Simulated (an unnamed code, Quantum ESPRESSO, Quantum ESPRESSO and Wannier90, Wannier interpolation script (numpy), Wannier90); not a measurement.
# PdRh: intrinsic spin Hall effect

Aim: the intrinsic spin Hall conductivity of PdRh and its change with filling.

Program: Quantum ESPRESSO and Wannier90. Level of theory: PBE, plane waves, spinors with spin–orbit coupling; Wannier interpolation. Results are calculated unless marked as measured.

In doubt: a PseudoDojo file used here is known to give poor structures and forces, which bears on pressures, cells, forces and phonons.

### Step 1. Set-up

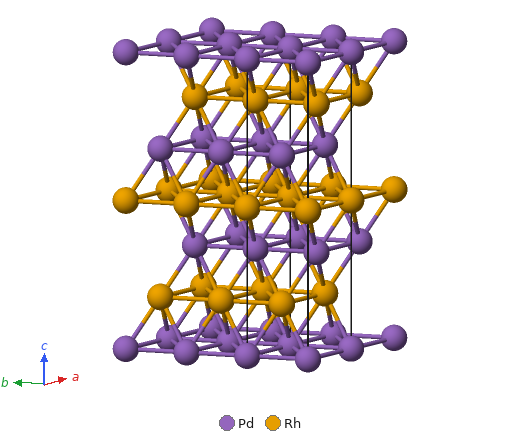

The cell as given, from a free direction (palladium purple, rhodium orange). 2×3×1 cells are drawn. This picture shows the conventional cell, with its axes. Some periodic images of atoms are drawn too.

The cell is taken from the Materials Project. The cell comes from a database of computed structures and need not be a phase that has been made.

### Step 2. The state with spin–orbit coupling

Without spin–orbit coupling the spin Hall conductivity of a non-magnetic crystal vanishes, so the run uses two-component states. It also sets the energy scale for the windows of the Wannier step.

Contents of scf.in:

```
&control
  calculation = 'scf', prefix = 'w', outdir = './tmp', pseudo_dir = './pseudo'
/
&system
  ibrav = 0, nat = 2, ntyp = 2
  ecutwfc = 75
  occupations = 'smearing', smearing = 'fd', degauss = 0.003675
  nbnd = 55
  noncolin = .true., lspinorb = .true.
/
&electrons
  conv_thr = 1e-09, mixing_beta = 0.4, mixing_mode = 'plain', electron_maxstep = 100
/
CELL_PARAMETERS angstrom
 1.37921497 0.79629014 4.49524605
 -1.37921497 0.79629014 4.49524605
 0.00000000 -1.59258027 4.49524605
ATOMIC_SPECIES
 Pd 1.0 Pd.upf
 Rh 1.0 Rh.upf
ATOMIC_POSITIONS crystal
 Pd 0.00000000 0.00000000 0.00000000
 Rh 0.50000000 0.50000000 0.50000000
K_POINTS automatic
 9 9 9 0 0 0
```

Run with:

```bash
> OMP_NUM_THREADS=1 mpirun -n 2 pw.x -nk 2 -in scf.in > scf.out
```

The log of the run:

```text
[excerpt: banner, timings and solver notes left out]
Program PWSCF v.7.5 starts
     bravais-lattice index     =            0
     lattice parameter (alat)  =       9.0121  a.u.
     unit-cell volume          =     199.8962 (a.u.)^3
     number of atoms/cell      =            2
     number of atomic types    =            2
     number of electrons       =        35.00
     number of Kohn-Sham states=           55
     kinetic-energy cutoff     =      75.0000  Ry
     charge density cutoff     =     300.0000  Ry
     scf convergence threshold =      1.0E-09
     mixing beta               =       0.4000
     number of iterations used =            8  plain     mixing
     Exchange-correlation= PBE
                           (   1   4   3   4   0   0   0)
     Non magnetic calculation with spin-orbit
     celldm(1)=   9.012141  celldm(2)=   0.000000  celldm(3)=   0.000000
     celldm(4)=   0.000000  celldm(5)=   0.000000  celldm(6)=   0.000000
     crystal axes: (cart. coord. in units of alat)
               a(1) = (   0.289203   0.166971   0.942593 )
               a(2) = (  -0.289203   0.166971   0.942593 )
               a(3) = (   0.000000  -0.333943   0.942593 )
     reciprocal axes: (cart. coord. in units 2 pi/alat)
               b(1) = (  1.728889  0.998175  0.353634 )
               b(2) = ( -1.728889  0.998175  0.353634 )
               b(3) = (  0.000000 -1.996349  0.353634 )
     PseudoPot. # 1 for Pd read from file:
     ./pseudo/Pd.upf
     Pseudo is Norm-conserving + core correction, Zval = 18.0
     Generated using ONCVPSP code by D. R. Hamann
     PseudoPot. # 2 for Rh read from file:
     ./pseudo/Rh.upf
     Pseudo is Norm-conserving + core correction, Zval = 17.0
     Generated using ONCVPSP code by D. R. Hamann
     atomic species   valence    mass     pseudopotential
     Pd               18.00     1.00000     Pd( 1.00)
     Rh               17.00     1.00000     Rh( 1.00)
     12 Sym. Ops., with inversion, found
   Cartesian axes
     site n.     atom                  positions (alat units)
         1        Pd     tau(   1) = (   0.0000000   0.0000000   0.0000000  )
         2        Rh     tau(   2) = (   0.0000000   0.0000000   1.4138900  )
     number of k points=    85  Fermi-Dirac smearing, width (Ry)=  0.0037
                       cart. coord. in units 2pi/alat
        k(    1) = (   0.0000000   0.0000000   0.0000000), wk =   0.0013717
        k(    2) = (   0.0000000  -0.2218166   0.0392927), wk =   0.0082305
[... cut ...]
   -28.5222 -28.5222 -28.4024 -28.4024 -24.8055 -24.8055 -24.7130 -24.7130
    15.3744  15.3744  15.5221  15.5221  15.9691  15.9691  16.6721  16.6721
    17.4049  17.4049  17.9535  17.9535  18.0727  18.0727  18.3977  18.3977
    19.0369  19.0369  19.8695  19.8695  20.1428  20.1428  20.9050  20.9050
    34.1814  34.1814  35.1336  35.1336  36.2342  36.2342  37.6663  37.6663
    38.0157  38.0157  40.3993  40.3993  40.6907  40.6907  43.0269
          k =-0.0000 0.0000 0.4715 (  2184 PWs)   bands (ev):
   -64.1795 -64.1795 -58.1817 -58.1817 -32.9198 -32.9198 -28.6315 -28.6315
   -28.5187 -28.5187 -28.3253 -28.3253 -24.7547 -24.7547 -24.6222 -24.6222
    14.3614  14.3614  14.7494  14.7494  17.0165  17.0165  17.1935  17.1935
    17.5866  17.5866  17.6270  17.6270  17.7682  17.7682  18.0833  18.0833
    18.7168  18.7168  18.9060  18.9060  19.6481  19.6481  19.8301  19.8301
    33.7265  33.7265  35.7280  35.7280  37.5798  37.5798  38.4475  38.4475
    43.3766  43.3767  43.4379  43.4383  43.5271  43.5281  43.7596
          k =-0.0000 1.7745 0.1572 (  2189 PWs)   bands (ev):
   -64.1754 -64.1754 -58.1755 -58.1755 -32.9302 -32.9302 -28.6537 -28.6537
   -28.5190 -28.5190 -28.3483 -28.3483 -24.7630 -24.7630 -24.6551 -24.6551
    14.8368  14.8368  15.0359  15.0359  16.6705  16.6705  16.8656  16.8656
    17.3950  17.3950  17.7560  17.7560  17.8048  17.8048  18.2790  18.2790
    18.6021  18.6021  19.0721  19.0721  19.8212  19.8212  20.2331  20.2331
    34.5895  34.5895  35.3781  35.3781  37.4951  37.4951  38.4267  38.4267
    40.6810  40.6810  41.1566  41.1566  42.4712  42.4712  43.3574
     the Fermi energy is    20.1964 ev
!    total energy              =    -505.50764687 Ry
     estimated scf accuracy    <          2.0E-10 Ry
     smearing contrib. (-TS)   =      -0.00254670 Ry
     internal energy E=F+TS    =    -505.50510017 Ry
     The total energy is F=E-TS. E is the sum of the following terms:
     one-electron contribution =    -136.01823845 Ry
     hartree contribution      =      91.97375426 Ry
     xc contribution           =     -80.14062630 Ry
     ewald contribution        =    -381.31998968 Ry
     convergence has been achieved in  13 iterations
     XML data file, charge density, pseudopotentials, collected wavefunctions
     Called by init_run:
     Called by electrons:
     Called by c_bands:
     Called by *egterg:
     Called by h_psi:
                                        0.00s GPU  (    1691 calls)
     General routines
     Parallel routines
=------------------------------------------------------------------------------=
   JOB DONE.
=------------------------------------------------------------------------------=
=------------------------------------------------------------------------------=
   JOB DONE.
=------------------------------------------------------------------------------=
```

Wall time 7 min (2 MPI ranks of Arm Neoverse V2, shared host).

Read from the output:

| Item | Value |
| --- | --- |
| Fermi energy | 20.20 eV |

The run, held to time reversal, converged; its Fermi energy lies at 20.20 eV on this program's zero.

### Step 3. States along a path

A path that lies mostly off the mesh serves as the test of the interpolation.

Contents of bands.in:

```
&control
  calculation = 'bands', prefix = 'w', outdir = './tmp', pseudo_dir = './pseudo', verbosity = 'low'
/
&system
  ibrav = 0, nat = 2, ntyp = 2
  ecutwfc = 75
  occupations = 'smearing', smearing = 'fd', degauss = 0.003675
  nbnd = 55
  noncolin = .true., lspinorb = .true.
/
&electrons
  conv_thr = 1e-09, mixing_beta = 0.4, mixing_mode = 'plain', electron_maxstep = 100, diago_full_acc = .true.
/
CELL_PARAMETERS angstrom
 1.37921497 0.79629014 4.49524605
 -1.37921497 0.79629014 4.49524605
 0.00000000 -1.59258027 4.49524605
ATOMIC_SPECIES
 Pd 1.0 Pd.upf
 Rh 1.0 Rh.upf
ATOMIC_POSITIONS crystal
 Pd 0.00000000 0.00000000 0.00000000
 Rh 0.50000000 0.50000000 0.50000000
K_POINTS crystal_b
6
 0.00000000 0.00000000 0.00000000 10
 0.50000000 0.50000000 0.50000000 10
 0.81241416 0.18758584 0.50000000 10
 0.50000000 -0.18758584 0.18758584 10
 0.50000000 0.00000000 -0.00000000 10
 0.00000000 0.00000000 0.00000000 10
```

Run with:

```bash
> OMP_NUM_THREADS=1 mpirun -n 2 pw.x -nk 2 -in bands.in > bands.out
```

The log of the run:

```text
[excerpt: banner, timings and solver notes left out]
[banner, memory and clock lines left out]
     bravais-lattice index     =            0
     lattice parameter (alat)  =       9.0121  a.u.
     unit-cell volume          =     199.8962 (a.u.)^3
     number of atoms/cell      =            2
     number of atomic types    =            2
     number of electrons       =        35.00
     number of Kohn-Sham states=           55
     kinetic-energy cutoff     =      75.0000  Ry
     charge density cutoff     =     300.0000  Ry
     Exchange-correlation= PBE
[...]
-64.1797 -64.1797 -58.1811 -58.1811 -32.9222 -32.9222 -28.6831 -28.6831
   -28.4712 -28.4712 -28.3256 -28.3256 -24.7420 -24.7420 -24.6213 -24.6213
    12.8811  12.8811  14.7336  14.7336  16.9814  16.9814  17.2214  17.2214
    17.3665  17.3665  17.3745  17.3745  17.5760  17.5760  19.0687  19.0687
    19.0949  19.0949  20.4059  20.4059  20.5814  20.5814  21.0694  21.0694
    27.7951  27.7951  36.2372  36.2372  36.9840  36.9840  40.7989  40.7989
    41.2119  41.2119  41.6945  41.6945  41.9093  41.9093  41.9333
     XML data file, pseudopotentials, collected wavefunctions
                                        0.00s GPU  (     996 calls)
                                        0.00s GPU  (     996 calls)
```

Elapsed: 2.1 min, on 2 MPI ranks; 4.3 min of CPU time.

### Step 4. States on the Wannier mesh

This interface needs every point of a uniform mesh, without symmetry, and many empty states for the outer window.

Contents of nscf.in:

```
&control
  calculation = 'nscf', prefix = 'w', outdir = './tmp', pseudo_dir = './pseudo', verbosity = 'low'
/
&system
  ibrav = 0, nat = 2, ntyp = 2
  ecutwfc = 75
  occupations = 'smearing', smearing = 'fd', degauss = 0.003675
  nbnd = 90
  noncolin = .true., lspinorb = .true.
  nosym = .true., noinv = .true.
/
&electrons
  conv_thr = 1e-09, mixing_beta = 0.4, mixing_mode = 'plain', electron_maxstep = 100, diago_full_acc = .true.
/
CELL_PARAMETERS angstrom
 1.37921497 0.79629014 4.49524605
 -1.37921497 0.79629014 4.49524605
 0.00000000 -1.59258027 4.49524605
ATOMIC_SPECIES
 Pd 1.0 Pd.upf
 Rh 1.0 Rh.upf
ATOMIC_POSITIONS crystal
 Pd 0.00000000 0.00000000 0.00000000
 Rh 0.50000000 0.50000000 0.50000000
K_POINTS crystal
216
 0.0000000000 0.0000000000 0.0000000000 0.00462963
 0.0000000000 0.0000000000 0.1666666667 0.00462963
 0.0000000000 0.0000000000 0.3333333333 0.00462963
 ... (the rest of the uniform mesh)
```

Run with:

```bash
> OMP_NUM_THREADS=1 mpirun -n 2 pw.x -nk 2 -in nscf.in > nscf.out
```

The log of the run:

```text
[excerpt: banner, timings and solver notes left out]
[banner, memory and clock lines left out]
     bravais-lattice index     =            0
     lattice parameter (alat)  =       9.0121  a.u.
     unit-cell volume          =     199.8962 (a.u.)^3
     number of atoms/cell      =            2
     number of atomic types    =            2
     number of electrons       =        35.00
     number of Kohn-Sham states=           90
     kinetic-energy cutoff     =      75.0000  Ry
     charge density cutoff     =     300.0000  Ry
[...]
Dense  grid:    17567 G-vectors     FFT dimensions: (  50,  50,  50)
     The potential is recalculated from file :
     ./tmp/w.save/charge-density
     Starting wfcs are   38 randomized atomic wfcs +   52 random wfcs
     Band Structure Calculation
     End of band structure calculation
     Number of k-points >= 100: set verbosity='high' to print the bands.
     the Fermi energy is    20.1821 ev
     (compare with:    20.1964 eV, computed in scf)
     XML data file, pseudopotentials, collected wavefunctions
                                        0.00s GPU  (    3870 calls)
                                        0.00s GPU  (    3870 calls)
```

The job ended after 19 min (2 MPI ranks).

### Step 5. Overlaps, projections and spin matrices

Overlaps between neighbouring points give spreads and the position operator; the spin matrices serve the spin current.

Contents of pw2wan.in:

```
&inputpp
  outdir = './tmp', prefix = 'w', seedname = 'w'
  write_mmn = .true., write_amn = .true., write_spn = .true., spn_formatted = .true.
/
```

Run with:

```bash
> OMP_NUM_THREADS=1 mpirun -n 2 pw2wannier90.x -in pw2wan.in > pw2wannier90.out
```

The log of the run:

```text
[excerpt: banner, timings and solver notes left out]
[banner, memory and clock lines left out]
     Reading nscf_save data
     ./tmp/w.save/
     IMPORTANT: XC functional enforced from input :
     Exchange-correlation= PBE
                           (   1   4   3   4   0   0   0)
     Any further DFT definition will be discarded
     Please, verify this is what you really want
     Reading collected, re-writing distributed wavefunctions
      Spin CASE ( non-collinear )
  Wannier mode is: standalone
  -----------------
  *** Reading nnkp
  -----------------
[...]
0.000000    0.000000    0.000000  1  1  1    1.000000
[... cut ...]
  *** Compute  A projections
  Number of local k points =      216
  AMN calculated
  ---------------
  *** Compute  M
  ---------------
  Number of local k points =      216
  MMN calculated
  ------------------
  *** Compute  Spin
  ------------------
  Number of local k points =      216
  SPIN calculated
  *** Orbital terms are not computed
  *** SHC terms are not computed
  ----------------
  *** Write bands
  ----------------
  *** Plot info is not printed
  *** Parity info is not printed
  ------------
  *** Stop pp
  ------------
     Internal routines:
     Internal routines:
```

Wall time 2.8 min (2 MPI ranks).

### Step 6. A changed input

This run tests a mistake that is easy to make.

Contents of w.win:

```
num_wann = 36
num_bands = 74
exclude_bands = 1-16
dis_win_max = 63.66
dis_froz_max = 44.15
dis_num_iter = 100
dis_conv_tol = 1e-7
dis_mix_ratio = 0.8
num_iter = 0
conv_tol = 1e-6
conv_window = 4
num_print_cycles = 50
guiding_centres = true
spinors = true
spn_formatted = true
write_u_matrices = true
begin projections
f=0.000000,0.000000,0.000000:s;p;d
f=0.500000,0.500000,0.500000:s;p;d
end projections
begin unit_cell_cart
ang
 1.37921497 0.79629014 4.49524605
 -1.37921497 0.79629014 4.49524605
 0.00000000 -1.59258027 4.49524605
end unit_cell_cart
begin atoms_frac
Pd 0.00000000 0.00000000 0.00000000
Rh 0.50000000 0.50000000 0.50000000
end atoms_frac
mp_grid = 6 6 6
begin kpoints
 0.0000000000 0.0000000000 0.0000000000
 0.0000000000 0.0000000000 0.1666666667
 0.0000000000 0.0000000000 0.3333333333
 ... (the rest of the uniform mesh)
end kpoints
```

Run with:

```bash
> OMP_NUM_THREADS=1 wannier90.x w > wannier90_bad.out
```

The log of the run:

```text
[excerpt: banners, tables of k-points and intermediate centres left out]
                                    SYSTEM
                                    ------
                              Lattice Vectors (Ang)
                    a_1     1.379215   0.796290   4.495246
                    a_2    -1.379215   0.796290   4.495246
                    a_3     0.000000  -1.592580   4.495246
                   Unit Cell Volume:      29.62157  (Ang^3)
                        Reciprocal-Space Vectors (Ang^-1)
                    b_1     2.277812   1.315095   0.465913
                    b_2    -2.277812   1.315095   0.465913
                    b_3    -0.000000  -2.630191   0.465913
 *----------------------------------------------------------------------------*
 |   Site       Fractional Coordinate          Cartesian Coordinate (Ang)     |
 +----------------------------------------------------------------------------+
 | pd   1   0.00000   0.00000   0.00000   |    0.00000   0.00000   0.00000    |
 | rh   1   0.50000   0.50000   0.50000   |    0.00000   0.00000   6.74287    |
 *----------------------------------------------------------------------------*
                                ------------
                                K-POINT GRID
[... cut ...]
 | The following shells are used:                       1,  2                 |
 +----------------------------------------------------------------------------+
 |                        Shell   # Nearest-Neighbours                        |
 |                        -----   --------------------                        |
 |                          1               2                                 |
 |                          2               6                                 |
 +----------------------------------------------------------------------------+
 | Completeness relation is fully satisfied [Eq. (B1), PRB 56, 12847 (1997)]  |
 +----------------------------------------------------------------------------+
 |                  b_k Vectors (Ang^-1) and Weights (Ang^2)                  |
 |                  ----------------------------------------                  |
 |            No.         b_k(x)      b_k(y)      b_k(z)        w_b           |
 |            ---        --------------------------------     --------        |
 +----------------------------------------------------------------------------+
 |                           b_k Directions (Ang^-1)                          |
 |                           -----------------------                          |
 |            No.           x           y           z                         |
 |            ---        --------------------------------                     |
 +----------------------------------------------------------------------------+
 Starting a new Wannier90 calculation ...
 Reading overlaps from w.mmn
 Reading projections from w.amn
 *------------------------------- DISENTANGLE --------------------------------*
 +----------------------------------------------------------------------------+
 |                              Energy  Windows                               |
 |                              ---------------                               |
 |                   Outer:   12.88108  to   63.66000  (eV)                   |
 |                   Inner:   12.88108  to   44.15000  (eV)                   |
 +----------------------------------------------------------------------------+
 ERROR AT K-POINT    1 THERE ARE 40 BANDS INSIDE THE INNER WINDOW AND ONLY36 TARGET BANDS
BANDS: (eV)  12.88108   12.88108   14.73359   14.73359   16.98143   16.98143   17.22139   17.22139   17.36646   17.36646
  17.37449   17.37449   17.57600   17.57600   19.06867   19.06867   19.09490   19.09490   20.40585   20.40585
  20.58142   20.58142   21.06945   21.06945   27.79506   27.79506   36.23719   36.23719   36.98397   36.98397
  40.79889   40.79889   41.21190   41.21190   41.69449   41.69449   41.90925   41.90925   41.93330   41.93330
  46.99058   46.99058   47.22350   47.22350   47.42939   47.42939   50.28480   50.28480   50.45167   50.45167
  50.61777   50.61777   51.18954   51.18954   54.92009   54.92009   56.29741   56.29741   56.41640   56.41640
  57.36103   57.36103   57.98724   57.98724   58.02243   58.02243   60.30708   60.30708   60.30730   60.30730
 Exiting.......
 dis_windows: More states in the frozen window than target WFs
 (rank: 0)
```

The run ended with an error.

The program's message: “dis_windows: More states in the frozen window than target WFs”

The fault put into the input: more frozen states than functions.

Every frozen state needs a function of its own, and at some k-point this window holds more states than there are functions. The top of the frozen window has to come down.

[end of part 1 of 3]

[Logs and program files are shortened in this print: banners, set-up blocks, solver, clock and traceback lines can be left out without a mark of their own.]

[Logs are printed without paths, hosts, clocks, repeated set-up lines and the standing remarks that a program may print on its own settings, such as how far it seeks lower states.]

[Hosts, paths, dates, database ids (printed as entryN), source tags and the programs' standing remarks are cut or masked in the printed files.]

[Where a cell is said to come from a database of computed structures, the database is the Materials Project.]

[Lattice constants of own cells that a recipe calls measured were typed without a cited source.]
